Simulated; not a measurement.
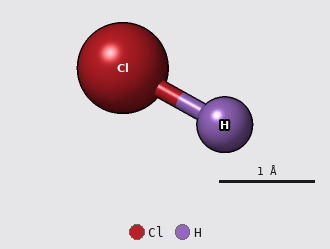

*The input geometry (ball-and-stick view, seen at an oblique angle).*

## Run report: HCl, geometry relaxation

The run: geometry relaxation of HCl. Method and program: RKS PBE0-D4/def2-TZVP.

## Input file
```yaml
crystal:
  periodic: [false, false, false]
  atoms:
    - {symbol: Cl, position_ang: [2.948455, 1.696318, 0.389968]}
    - {symbol: H, position_ang: [1.656049, 1.545399, 0.424177]}
basis:
  gaussian: {orbitals: def2-TZVP}
hamiltonian: {xc: pbe0, dispersion: d4}
relax: {f_tol: 0.005, max_steps: 200}
```

Hardware: 8 threads of Arm Neoverse V1, 23 GiB of memory available, shared host.

Launch command:
```bash
dft run in.yaml --threads 8 --pin off --events-out ev --progress --plain --max-ram 19148MiB
```

## Log
```
Functional definition: PBE0
  name "PBE0"
  cite "Adamo & Barone, J. Chem. Phys. 110, 6158 (1999) doi:10.1063/1.478522"
  cite "Perdew, Burke & Ernzerhof, Phys. Rev. Lett. 77, 3865 (1996) doi:10.1103/PhysRevLett.77.3865"
  parent pbe
  parameter a = 0.25
  parameter kappa = 0.804
  parameter beta = 0.06672455060314922
  exchange = (1 - a)*pbe_x(kappa = kappa, mu = beta*pi^2/3) + a*exact_x
  correlation = pbe_c(beta = beta)
312 factors; their error is unknown
mean field evaluation 1: about -12535.0489 eV, gradient 9.4e0 eV
mean field evaluation 2: about -12535.1250 eV, gradient 8.8e0 eV
mean field evaluation 4: about -12535.2697 eV, gradient 2.3e-1 eV
mean field evaluation 8: about -12535.3084 eV, gradient 6.1e-4 eV
mean field -12535.30838781 eV, -460.6640865149 hartree, gradient 4.3e-5 eV, S^2 0.000000; 0 other end points of the search recorded, 0 dependent functions left out
the calculation of the forces begins
reference -12535.30840328 eV, -460.6640870833 hartree; 9, 9 occupied and 34, 34 virtual orbitals, 312 factors
relax step   1: F+E_penalty+E_count = -12535.31298339 eV  Δ(F+E_penalty+E_count) = +0.000e0 eV  max|allowed force component| = 6.880e-1 eV/Å  Δτ_max = 0.0000 Å  (20 SCF iters, accepted)
these checks for a lower state are left out or cut short: starts, cluster_reference, orbital_swaps, neighbouring_geometries, increment
312 factors; their error is unknown
mean field evaluation 16: about -12535.3152 eV, gradient 9.2e-6 eV
mean field -12535.31516667 eV, -460.6643356334 hartree, gradient 9.5e-6 eV, S^2 0.000000; 0 other end points of the search recorded, 0 dependent functions left out
the calculation of the forces begins
reference -12535.31518206 eV, -460.6643361990 hartree; 9, 9 occupied and 34, 34 virtual orbitals, 312 factors
relax step   2: F+E_penalty+E_count = -12535.31975165 eV  Δ(F+E_penalty+E_count) = -6.768e-3 eV  max|allowed force component| = 2.817e-1 eV/Å  Δτ_max = 0.0069 Å  (25 SCF iters, accepted)
these checks for a lower state are left out or cut short: starts, cluster_reference, orbital_swaps, neighbouring_geometries, increment
312 factors; their error is unknown
mean field -12535.31645685 eV, -460.6643830466 hartree, gradient 1.0e-5 eV, S^2 0.000000; 0 other end points of the search recorded, 0 dependent functions left out
the calculation of the forces begins
reference -12535.31647219 eV, -460.6643836105 hartree; 9, 9 occupied and 34, 34 virtual orbitals, 312 factors
relax step   3: F+E_penalty+E_count = -12535.32103449 eV  Δ(F+E_penalty+E_count) = -1.283e-3 eV  max|allowed force component| = 1.079e-2 eV/Å  Δτ_max = 0.0047 Å  (25 SCF iters, accepted)
these checks for a lower state are left out or cut short: starts, cluster_reference, orbital_swaps, neighbouring_geometries, increment
312 factors; their error is unknown
mean field evaluation 32: about -12535.3165 eV, gradient 2.7e-5 eV
mean field -12535.31645821 eV, -460.6643830966 hartree, gradient 2.7e-5 eV, S^2 0.000000; 0 other end points of the search recorded, 0 dependent functions left out
the calculation of the forces begins
reference -12535.31647356 eV, -460.6643836605 hartree; 9, 9 occupied and 34, 34 virtual orbitals, 312 factors
relax step   4: F+E_penalty+E_count = -12535.32103619 eV  Δ(F+E_penalty+E_count) = -1.696e-6 eV  max|allowed force component| = 2.827e-3 eV/Å  Δτ_max = 0.0002 Å  (16 SCF iters, accepted)
```

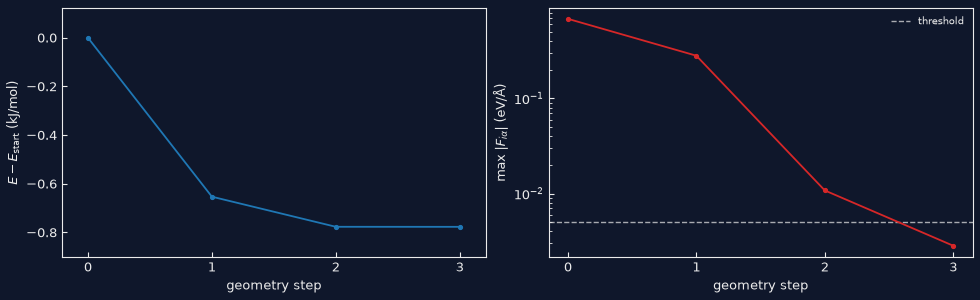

*Progress of the relaxation, step by step (the first geometry is step 0 here and step 1 in the log).*

The energy falls by 0.78 kJ/mol in 3 geometry steps. The largest force component goes from 0.69 to 0.0028 eV/Å. The largest moves after the best rigid fit, 0.011 Å, are those of Cl1 and H2. Largest moves by element: Cl 0.011 Å, H 0.011 Å. Among the contacts that change: Cl1–H2 1.302 → 1.279 Å. (Atoms are counted from 1 in the order of the input.)

```
312 factors; their error is unknown
mean field -12535.31645821 eV, -460.6643830966 hartree, gradient 2.7e-5 eV, S^2 0.000000; 1 other end points of the search recorded, 0 dependent functions left out
the calculation of the forces begins
reference -12535.31647356 eV, -460.6643836605 hartree; 9, 9 occupied and 34, 34 virtual orbitals, 312 factors
Total energy: -12535.32105153 eV, -460.6645518981 hartree
Atom 0 at     2.937195     1.695003     0.390266 Å, force    -0.002827    -0.000330     0.000075 eV/Å
Atom 1 at     1.667309     1.546714     0.423879 Å, force     0.002827     0.000330    -0.000075 eV/Å
Dipole moment:    -0.260770    -0.030451     0.006902 e Å
```

## Trajectory as extended XYZ (Å, eV, eV/Å), 4 frames, from step=1 to step=4
```
2
Properties=species:S:1:pos:R:3:forces:R:3 step=1 energy=-12535.31298
Cl    2.9485    1.6963    0.3900   -0.6880  -0.0803   0.0182
H     1.6560    1.5454    0.4242    0.6880   0.0803  -0.0182
2
Properties=species:S:1:pos:R:3:forces:R:3 step=2 energy=-12535.31975
Cl    2.9416    1.6955    0.3901   -0.2817  -0.0329   0.0075
H     1.6629    1.5462    0.4240    0.2817   0.0329  -0.0075
2
Properties=species:S:1:pos:R:3:forces:R:3 step=3 energy=-12535.32103
Cl    2.9370    1.6950    0.3903    0.0108   0.0013  -0.0003
H     1.6675    1.5467    0.4239   -0.0108  -0.0013   0.0003
2
Properties=species:S:1:pos:R:3:forces:R:3 step=4 energy=-12535.32104
Cl    2.9372    1.6950    0.3903   -0.0028  -0.0003   0.0001
H     1.6673    1.5467    0.4239    0.0028   0.0003  -0.0001
```

## Summary

```csv
quantity,value
outcome,converged
total energy,−12535.3211 eV
mean-field energy,−12535.3165 eV
dispersion energy,−0.0046 eV
SCF solution under orbital rotations,stable
largest force (length of the vector) at the end,0.003 eV/Å
dipole moment,1.26 D
wall time,0.55 s (CPU time 2.2 s)
peak memory,0.56 GiB
```
